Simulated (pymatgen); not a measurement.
# What a change of the lattice constants does to the lines of Ga₂NiO₄

Ga₂NiO₄, monoclinic, space group C2/m (No. 12); a = 10.415 Å, b = 5.891 Å, c = 10.514 Å and β = 111.3° (computed by DFT). Kinematic patterns for Mo Kα₁ radiation (0.7093 Å), computed for this cell and for copies with all axes scaled by −1.0 % and +2.0 %.

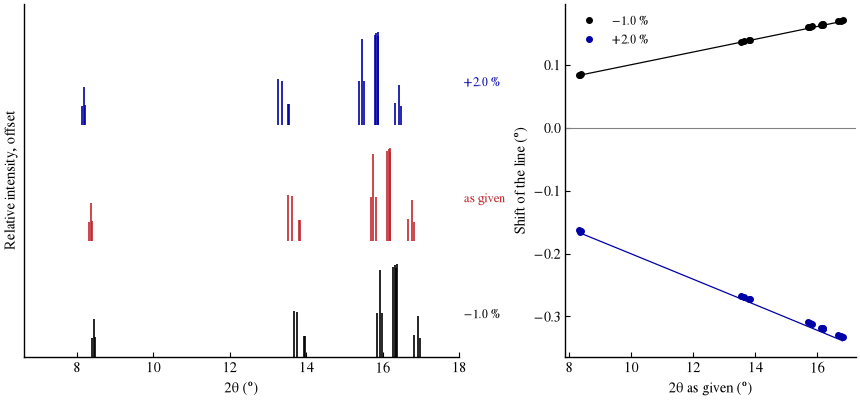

When every axis grows by 2.0 %, (002) at 8.30° moves by −0.16° and (400) at 16.81° by −0.33°. Differentiating Bragg's law gives Δ(2θ) = −2 tan θ · Δd/d (the curves on the right), so the same strain shifts lines at high angles most. That's why lattice constants are best taken from them. The structure is taken as given: this run doesn't tell whether it is the form that the compound takes at room conditions.

What the underlying runs cost (pymatgen, X-ray powder pattern, Ga2NiO4): 3 runs, 2.2 to 2.3 s each, on 1 thread of Arm Neoverse N1, shared host.
